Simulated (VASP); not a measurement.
# CaCuC with PBEsol: from relaxation to properties, part 2 of 5

Aim: relax CaCuC, then compute properties on the relaxed cell. The cell is invented: it takes the structure of a Materials Project entry for CaCuSi (space group 187 there), with some of its atoms replaced by other elements, volume scaled by an estimate. It may not be a known or stable phase.

VASP 6.6.1; PBEsol; plane waves and PAW (Cu, Ca_sv, C); invented cell.

Still holding for the runs below: This run has no spin polarisation. Its electron count is odd, so without a moment it is a metal by construction. The k-mesh is coarse for a metal.

So far. Step 2 (Rough relaxation of the start cell): It ends with forces that vanish by symmetry and a pressure of 0.13 GPa.

**3. Relaxing cell and atoms (PBEsol)**

Properties are meant for the cell that this level of theory prefers, so cell and atoms are relaxed first (ISIF = 3) until forces and stress are small; EDIFFG sets the threshold.

The input, INCAR:

```
SYSTEM = CaCuC
PREC = Accurate
ENCUT = 520
EDIFF = 1E-06
NELM = 100
ISMEAR = -1
SIGMA = 0.05
LREAL = .FALSE.
ALGO = Normal
GGA = PS
NBANDS = 18
LORBIT = 11
LWAVE = .FALSE.
LCHARG = .FALSE.
IBRION = 2
NSW = 60
ISIF = 3
EDIFFG = -0.01
```

The input, POSCAR:

```
CaCuC
1.0
    3.4804517485     -0.0000000752      0.0000000000
   -1.7402255227      3.0141596923      0.0000000000
    0.0000000000      0.0000000000      3.9596921829
Cu Ca C
1 1 1
Direct
    0.6666666700      0.3333333300      0.5000000000
    0.0000000000      0.0000000000      0.0000000000
    0.3333333300      0.6666666700      0.5000000000
```

The input, KPOINTS:

```
Automatic mesh
0
Gamma
7 7 6
0 0 0
```

PAW data sets: Cu, Ca_sv and C (PBE family, release 64).

Run with:

```console
mpirun -np 1 vasp_std
```

The program printed:

```text
[banner, memory and clock lines left out]
running    1 mpi-ranks, on    1 nodes
 distrk:  each k-point on    1 cores,    1 groups
 distr:  one band on    1 cores,    1 groups

 POSCAR found type information on POSCAR CuCaC
 POSCAR found :  3 types and       3 ions
 [... a notice as in an earlier step ...]

 LDA part: xc-table for (Slater+PW92), standard interpolation
 POSCAR, INCAR and KPOINTS ok, starting setup
 FFT: planning ... GRIDC
 FFT: planning ... GRID_SOFT
 FFT: planning ... GRID
 WAVECAR not read
 entering main loop
       N       E                     dE             d eps       ncg     rms          rms(c)
DAV:   1     0.180417763713E+03    0.18042E+03   -0.12273E+04  1152   0.176E+03
DAV:   2    -0.650207494533E+01   -0.18692E+03   -0.18199E+03  1158   0.363E+02
DAV:   3    -0.193870263295E+02   -0.12885E+02   -0.12545E+02  1700   0.959E+01
DAV:   4    -0.200112021679E+02   -0.62418E+00   -0.62138E+00  1724   0.189E+01
DAV:   5    -0.200350984980E+02   -0.23896E-01   -0.23876E-01  1808   0.345E+00    0.205E+01
DAV:   6    -0.247719965234E+02   -0.47369E+01   -0.18703E+02  1490   0.264E+02    0.173E+01
DAV:   7    -0.157073528264E+02    0.90646E+01   -0.25357E+01  1300   0.103E+02    0.598E+00
DAV:   8    -0.151345011480E+02    0.57285E+00   -0.48277E+00  1758   0.432E+01    0.148E+00
DAV:   9    -0.151545747171E+02   -0.20074E-01   -0.58619E-01  1824   0.611E+00    0.357E-01
DAV:  10    -0.151575396521E+02   -0.29649E-02   -0.58229E-02  1882   0.405E+00    0.434E-01
DAV:  11    -0.151541712948E+02    0.33684E-02   -0.20036E-02  1348   0.384E+00    0.123E-01
DAV:  12    -0.151542214030E+02   -0.50108E-04   -0.21536E-03  1932   0.913E-01    0.432E-02
DAV:  13    -0.151542009200E+02    0.20483E-04   -0.61282E-04  1982   0.421E-01    0.310E-02
DAV:  14    -0.151541891221E+02    0.11798E-04   -0.62620E-05  1760   0.169E-01    0.715E-03
DAV:  15    -0.151541888177E+02    0.30443E-06   -0.38197E-06  1624   0.176E-02
   1 F= -.15154189E+02 E0= -.15147961E+02  d E =-.151542E+02
 curvature:   0.00 expect dE= 0.000E+00 dE for cont linesearch  0.000E+00
 trial: gam= 0.00000 g(F)=  0.624E-44 g(S)=  0.100E-01 ort = 0.000E+00 (trialstep = 0.100E+01)
 search vector abs. value=  0.100E-01
 bond charge predicted
       N       E                     dE             d eps       ncg     rms          rms(c)
DAV:   1    -0.151817651662E+02   -0.27576E-01   -0.96579E-01  1264   0.966E+00    0.942E-01
DAV:   2    -0.151679652460E+02    0.13800E-01   -0.47848E-02  1856   0.375E+00    0.590E-01
DAV:   3    -0.151640424105E+02    0.39228E-02   -0.24736E-02  1354   0.397E+00    0.416E-01
DAV:   4    -0.151608569739E+02    0.31854E-02   -0.91809E-03  1514   0.255E+00    0.820E-02
DAV:   5    -0.151607898947E+02    0.67079E-04   -0.77862E-04  1852   0.345E-01    0.226E-02
DAV:   6    -0.151607886945E+02    0.12002E-05   -0.33863E-05  1878   0.865E-02    0.108E-02
DAV:   7    -0.151607878809E+02    0.81367E-06   -0.51586E-06  1500   0.395E-02
   2 F= -.15160788E+02 E0= -.15155160E+02  d E =-.659906E-02
[...]
3 F= -.15161486E+02 E0= -.15156002E+02  d E =-.729729E-02
[...]
4 F= -.15161565E+02 E0= -.15156007E+02  d E =-.784482E-04
 trial-energy change:   -0.000078  1 .order   -0.000174   -0.001099    0.000751
 step:   0.5647(harm=  0.6490)  dis= 0.00000  next Energy=   -15.161757 (dE=-0.271E-03)
 bond charge predicted
       N       E                     dE             d eps       ncg     rms          rms(c)
DAV:   1    -0.151666824685E+02   -0.51176E-02   -0.90671E-02  1220   0.617E+00    0.571E-01
DAV:   2    -0.151662657251E+02    0.41674E-03   -0.71252E-02  1246   0.695E+00    0.448E-01
DAV:   3    -0.151619415729E+02    0.43242E-02   -0.21493E-02  1262   0.401E+00    0.123E-01
DAV:   4    -0.151617518578E+02    0.18972E-03   -0.19138E-03  1726   0.390E-01    0.456E-02
DAV:   5    -0.151617310518E+02    0.20806E-04   -0.13175E-04  1680   0.188E-01    0.218E-02
DAV:   6    -0.151617347633E+02   -0.37115E-05   -0.12459E-05  1694   0.281E-02    0.149E-02
DAV:   7    -0.151617382770E+02   -0.35136E-05   -0.12321E-05  2068   0.528E-02    0.309E-03
DAV:   8    -0.151617385511E+02   -0.27413E-06   -0.71259E-07   694   0.780E-03
   5 F= -.15161739E+02 E0= -.15156216E+02  d E =-.252446E-03
 curvature:  -0.35 expect dE=-0.134E-05 dE for cont linesearch -0.227E-06
 trial: gam= 0.00997 g(F)=  0.686E-44 g(S)=  0.388E-05 ort =-0.270E-04 (trialstep = 0.987E+00)
 search vector abs. value=  0.345E-05
 reached required accuracy - stopping structural energy minimisation
```

Elapsed: 34 s, on 1 MPI rank of Intel Xeon 6975P-C (Granite Rapids), shared host; peak memory 0.18 GiB.

OUTCAR, selected parts (step 3):

```text
  LATTYP: Found a hexagonal cell.
 ALAT       =     3.4804517485
 C/A-ratio  =     1.1376948939

The static configuration has the point symmetry D_3h.

 Found     32 irreducible k-points:

   k-points           NKPTS =     32   k-points in BZ     NKDIM =     32   number of bands    NBANDS=     18

   dimension x,y,z NGX =    28 NGY =   28 NGZ =   30
   dimension x,y,z NGXF=    56 NGYF=   56 NGZF=   60

   ENCUT  =  520.0 eV  38.22 Ry    6.18 a.u.   6.47  6.47  7.36*2*pi/ulx,y,z

   NELECT =      25.0000    total number of electrons

 E-fermi :   5.4777

 k-point     1 :       0.0000    0.0000    0.0000
  band No.  band energies     occupation
    ...
      7       0.6307      2.00000
      8       1.3159      2.00000
      9       2.0282      2.00000
     10       2.0282      2.00000
     11       4.0845      2.00000
     12       6.6481      0.00000
     13       6.7927      0.00000
     14       6.7928      0.00000
     15       8.8727      0.00000
     16      10.2679      0.00000
    ...

 k-point     2 :       0.1429   -0.0000    0.0000
  band No.  band energies     occupation
    ...
      7       0.7684      2.00000
      8       1.4022      2.00000
      9       1.8876      2.00000
     10       2.0051      2.00000
     11       4.2088      2.00000
     12       5.6062      0.14234
     13       6.5105      0.00000
     14       6.9718      0.00000
     15       9.4664      0.00000
     16      10.0515      0.00000
    ...

  Total        0.0046882      0.0046882     -0.0140382      0.0000000     -0.0000000      0.0000000
  in kB        0.1797954      0.1797954     -0.5383708      0.0000000     -0.0000000      0.0000000
  external PRESSURE =      -0.0595933 kB  Pullay stress =       0.0000000 kB

  energy-cutoff  :      520.00
  volume of cell :       41.78
      direct lattice vectors                 reciprocal lattice vectors
     3.460054617 -0.000000077  0.000000000     0.289012783  0.166861571  0.000000000
    -1.730026961  2.996495259 -0.000000000     0.000000007  0.333723209  0.000000000
    -0.000000000 -0.000000000  4.029433163    -0.000000000  0.000000000  0.248173865

 POSITION                                       TOTAL-FORCE (eV/Angst)
 -----------------------------------------------------------------------------------
      1.73003      0.99883      2.01472         0.000000     -0.000000     -0.000000
     -0.00000      0.00000     -0.00000         0.000000     -0.000000      0.000000
      0.00000      1.99766      2.01472        -0.000000      0.000000     -0.000000
 -----------------------------------------------------------------------------------
    total drift:                               -0.000003      0.000002      0.000000

  FREE ENERGIE OF THE ION-ELECTRON SYSTEM (eV)
  ---------------------------------------------------
  free  energy   TOTEN  =       -15.1617385511 eV

  energy  without entropy=      -15.1506928216  energy(sigma->0) =      -15.15621569

 total charge
# of ion       s       p       d       tot
------------------------------------------
    1        0.560   0.535   9.098  10.193
    2        2.053   5.866   0.314   8.233
    3        0.857   1.368   0.000   2.224
--------------------------------------------------
tot          3.470   7.768   9.412  20.650

[... 2 parts as in an earlier step ...]

[... 7 further parts left out ...]
```

CONTCAR:

```
CaCuC
   1.00000000000000
     3.4600546170362181   -0.0000000767064219    0.0000000000000000
    -1.7300269607146266    2.9964952586205955   -0.0000000000000000
    -0.0000000000000000   -0.0000000000000000    4.0294331627694771
  Cu              Ca              C
     1     1     1
Direct
     0.6666666699999979    0.3333333300000021    0.5000000000000000
     0.0000000000000000    0.0000000000000000    0.0000000000000000
     0.3333333300000021    0.6666666699999979    0.5000000000000000
```

Step by step:

```csv
step,energy less that of the first step (eV),largest force (eV/Å),pressure (GPa),volume (Å³)
1,0.0000,0.0000,0.10,41.54
2,-0.0066,0.0000,0.35,41.59
3,-0.0073,0.0000,0.56,41.61
4,-0.0074,0.0000,-0.36,41.93
5,-0.0076,0.0000,-0.01,41.78
```

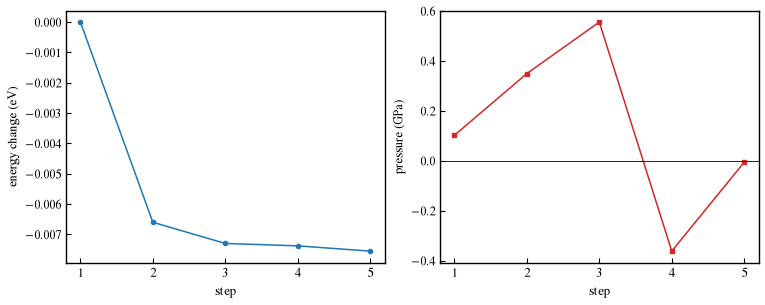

Energy and pressure along the relaxation.

```csv
"conventional cell, symmetrised",before,after,change
a (Å),3.480,3.460,-0.6 %
b (Å),3.480,3.460,-0.6 %
c (Å),3.960,4.029,+1.8 %
volume (Å³/atom),13.85,13.93,+0.6 %
```

The relaxed structure:

```
Cu Ca C
1.0
     3.46005    0.00000    0.00000
    -1.73003    2.99650    0.00000
     0.00000    0.00000    4.02943
Cu Ca C
1 1 1
Direct
  0.66667 0.33333 0.50000
  0.00000 0.00000 0.00000
  0.33333 0.66667 0.50000
```

Numbers from this step:

```
irreducible k-points            : 32
free energy (TOTEN)             : -15.16 eV
energy at zero smearing         : -15.16 eV
Fermi energy                    : 5.478 eV
pressure                        : -0.005959 GPa
SCF cycles over all ionic steps : 44
```

It ends with forces that vanish by symmetry and a pressure of -0.01 GPa.

**4. Single point with fields (PBEsol)**

The relaxed cell gets a fresh self-consistent run, on a basis set for its own volume, to fix the density and to check the remaining stress.

Changes to INCAR since step 3:

```diff
@@ -13,6 +13,5 @@
 LWAVE = .FALSE.
-LCHARG = .FALSE.
-IBRION = 2
-NSW = 60
-ISIF = 3
-EDIFFG = -0.01
+LCHARG = .TRUE.
+ISIF = 2
+LELF = .TRUE.
+LVHAR = .TRUE.
```

The input, POSCAR:

```
CaCuC
1.0
    3.4600546170     -0.0000000767      0.0000000000
   -1.7300269607      2.9964952586      0.0000000000
    0.0000000000      0.0000000000      4.0294331628
Cu Ca C
1 1 1
Direct
    0.6666666700      0.3333333300      0.5000000000
    0.0000000000      0.0000000000      0.0000000000
    0.3333333300      0.6666666700      0.5000000000
```

KPOINTS is that of step 3.

Run with:

```console
mpirun -np 1 vasp_std
```

The program printed:

```text
[... set-up lines as in an earlier step ...]
 entering main loop
       N       E                     dE             d eps       ncg     rms          rms(c)
DAV:   1     0.183993798009E+03    0.18399E+03   -0.12187E+04  1152   0.175E+03
DAV:   2    -0.651886265893E+01   -0.19051E+03   -0.18536E+03  1178   0.364E+02
DAV:   3    -0.194948020167E+02   -0.12976E+02   -0.12620E+02  1648   0.965E+01
DAV:   4    -0.200203218969E+02   -0.52552E+00   -0.52311E+00  1750   0.174E+01
DAV:   5    -0.200535059527E+02   -0.33184E-01   -0.33158E-01  1758   0.378E+00    0.207E+01
DAV:   6    -0.249272355618E+02   -0.48737E+01   -0.19075E+02  1484   0.266E+02    0.174E+01
DAV:   7    -0.157418498905E+02    0.91854E+01   -0.25527E+01  1290   0.103E+02    0.607E+00
DAV:   8    -0.151421285644E+02    0.59972E+00   -0.49720E+00  1736   0.439E+01    0.149E+00
DAV:   9    -0.151618481064E+02   -0.19720E-01   -0.61327E-01  1758   0.594E+00    0.378E-01
DAV:  10    -0.151659252134E+02   -0.40771E-02   -0.83947E-02  1902   0.497E+00    0.478E-01
DAV:  11    -0.151618083538E+02    0.41169E-02   -0.20343E-02  1400   0.382E+00    0.102E-01
DAV:  12    -0.151620434911E+02   -0.23514E-03   -0.22053E-03  1972   0.861E-01    0.819E-02
DAV:  13    -0.151619317193E+02    0.11177E-03   -0.12784E-03  1840   0.734E-01    0.332E-02
DAV:  14    -0.151619207709E+02    0.10948E-04   -0.85152E-05  1824   0.191E-01    0.924E-03
DAV:  15    -0.151619203883E+02    0.38253E-06   -0.60093E-06  1736   0.201E-02
   1 F= -.15161920E+02 E0= -.15156398E+02  d E =-.110448E-01
```

It took 12 s on 1 MPI rank; peak memory 0.17 GiB.

From OUTCAR (step 4):

```text
  LATTYP: Found a hexagonal cell.
 ALAT       =     3.4600546170
 C/A-ratio  =     1.1645576758

The static configuration has the point symmetry D_3h.

 Found     32 irreducible k-points:

   ENCUT  =  520.0 eV  38.22 Ry    6.18 a.u.   6.43  6.43  7.49*2*pi/ulx,y,z

   NELECT =      25.0000    total number of electrons

 E-fermi :   5.4778

 k-point     1 :       0.0000    0.0000    0.0000
  band No.  band energies     occupation
    ...
      7       0.6311      2.00000
      8       1.3163      2.00000
      9       2.0287      2.00000
     10       2.0287      2.00000
     11       4.0845      2.00000
     12       6.6482      0.00000
     13       6.7929      0.00000
     14       6.7929      0.00000
     15       8.8727      0.00000
     16      10.2681      0.00000
    ...

 k-point     2 :       0.1429    0.0000    0.0000
  band No.  band energies     occupation
    ...
      7       0.7687      2.00000
      8       1.4026      2.00000
      9       1.8880      2.00000
     10       2.0055      2.00000
     11       4.2087      2.00000
     12       5.6063      0.14216
     13       6.5107      0.00000
     14       6.9719      0.00000
     15       9.4664      0.00000
     16      10.0516      0.00000
    ...

  Total       -0.0175909     -0.0175909     -0.0304130     -0.0000000     -0.0000000      0.0000000
  in kB       -0.6746183     -0.6746183     -1.1663513     -0.0000001     -0.0000000      0.0000000
  external PRESSURE =      -0.8385293 kB  Pullay stress =       0.0000000 kB

  energy-cutoff  :      520.00
  volume of cell :       41.78
      direct lattice vectors                 reciprocal lattice vectors
     3.460054617 -0.000000077  0.000000000     0.289012783  0.166861571  0.000000000
    -1.730026961  2.996495259  0.000000000     0.000000007  0.333723209  0.000000000
     0.000000000  0.000000000  4.029433163     0.000000000  0.000000000  0.248173865

 POSITION                                       TOTAL-FORCE (eV/Angst)
 -----------------------------------------------------------------------------------
      1.73003      0.99883      2.01472        -0.000000      0.000000      0.000000
      0.00000      0.00000      0.00000         0.000000     -0.000000      0.000000
      0.00000      1.99766      2.01472         0.000000     -0.000000      0.000000
 -----------------------------------------------------------------------------------
    total drift:                               -0.000002      0.000002      0.000000

  FREE ENERGIE OF THE ION-ELECTRON SYSTEM (eV)
  ---------------------------------------------------
  free  energy   TOTEN  =       -15.1619203883 eV

  energy  without entropy=      -15.1508756026  energy(sigma->0) =      -15.15639800

 total charge
# of ion       s       p       d       tot
------------------------------------------
    1        0.560   0.535   9.098  10.193
    2        2.053   5.866   0.314   8.233
    3        0.857   1.368   0.000   2.224
--------------------------------------------------
tot          3.469   7.768   9.412  20.650

[... 3 parts as in an earlier step ...]

[... 7 further parts left out ...]
```

This step gave:

```
SCF cycles : 15
pressure   : -0.08385 GPa
```

Valence electrons inside each PAW sphere by angular momentum. Sphere charges, by row:

```csv
atom,s (e),p (e),d (e),tot (e)
Cu1,0.56,0.535,9.098,10.19
Ca2,2.053,5.866,0.314,8.233
C3,0.857,1.368,0,2.224
```

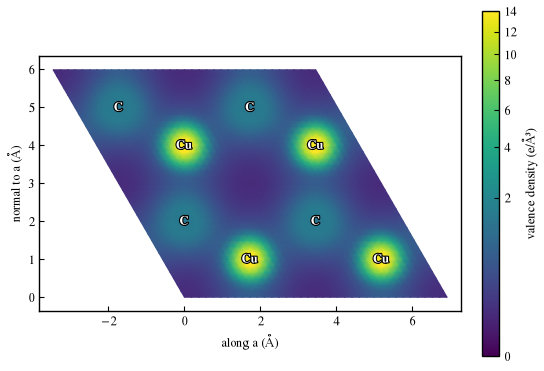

Valence density in the ab plane at fractional z = 0.500, with atoms of Cu and C within 0.2 Å of it. It is the smooth field of the valence electrons, not physical close to the nuclei. The colour scale is stretched toward low values.

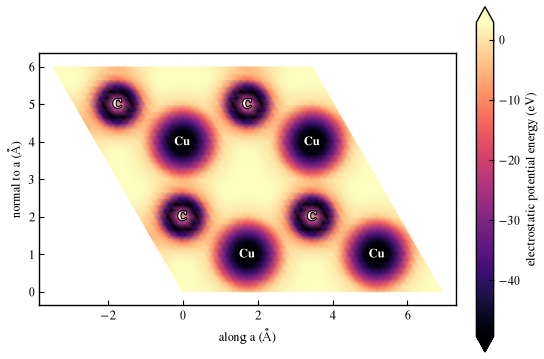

Electrostatic potential energy in the ab plane at fractional z = 0.500, with atoms of Cu and C within 0.2 Å of it. With pseudopotentials it is smooth inside the atoms' cores, unlike the true potential.

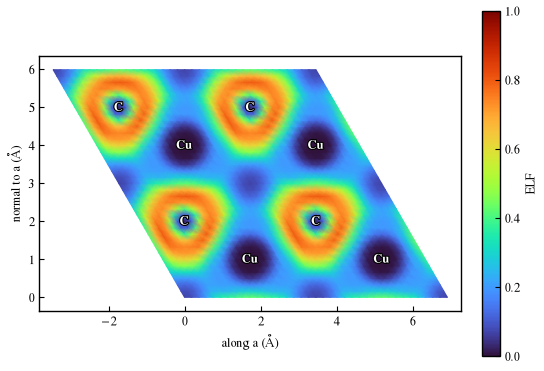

ELF in the ab plane at fractional z = 0.500, with atoms of Cu and C within 0.2 Å of it. It is the smooth field of the valence electrons, not physical close to the nuclei.

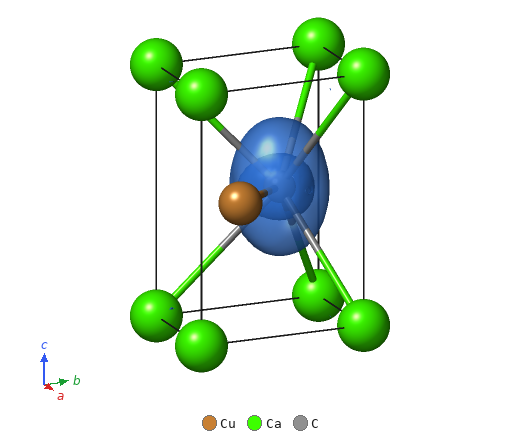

Surface of ELF = 0.74. Bonds to atoms that aren't drawn are left out.

In this run the pressure is -0.08 GPa, small enough to go on.

(Part 2 of 5 ends here.)

[Lines on the potential files, build, host, timing and source positions are cut from VASP's logs without a mark.]

[Logs are printed without paths, hosts, clocks, repeated set-up lines and the standing remarks that a program may print on its own settings, such as how far it seeks lower states.]

[Hosts, paths, dates, database ids (printed as entryN), source tags and the programs' standing remarks are cut or masked in the printed files.]

[A measured line is paired with the nearest computed mode of its activity, which favours agreement.]

[In band tables of VASP the shares of atoms and orbitals are scaled to a sum of 1 inside the atoms' spheres.]
